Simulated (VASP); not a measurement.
# CuAu: density of states

Tetraauricupride (CuAu) (space group P4/mmm, No. 123), a = 2.800 Å and c = 3.670 Å. Computed with PBE and spin–orbit coupling in VASP (12 × 12 × 9 k-points). Zero is the Fermi level.

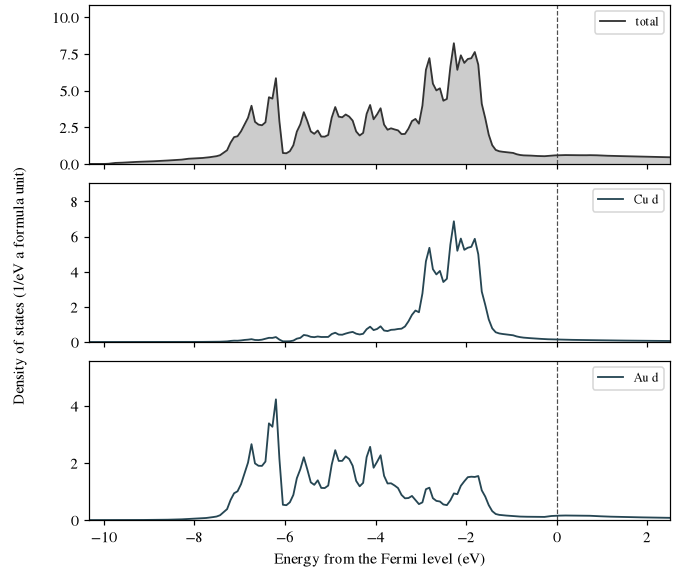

The density of states at the Fermi level is 0.59 per eV and formula unit. That is little beside the 2.0 that the 2 eV below average. Free of electron–phonon enhancement, the electronic heat capacity that goes with it has γ = 1.4 mJ/(mol K²). The filled states reach without a break from zero down to about −9.8 eV and hold 22 electrons a formula unit; taken together they are a mix of Cu d (40 %) and Au d (40 %). The curves by orbital and the shares of the total count only what lies inside spheres round the atoms; the rest lies between them.

The run (VASP, SCF and DOS, PBE, spin-orbit, CuAu, 2 atoms, k-mesh 12×12×9, cutoff 400 eV) took 89 s on 2 MPI ranks of AMD EPYC 7R43 (Zen 3), shared host.
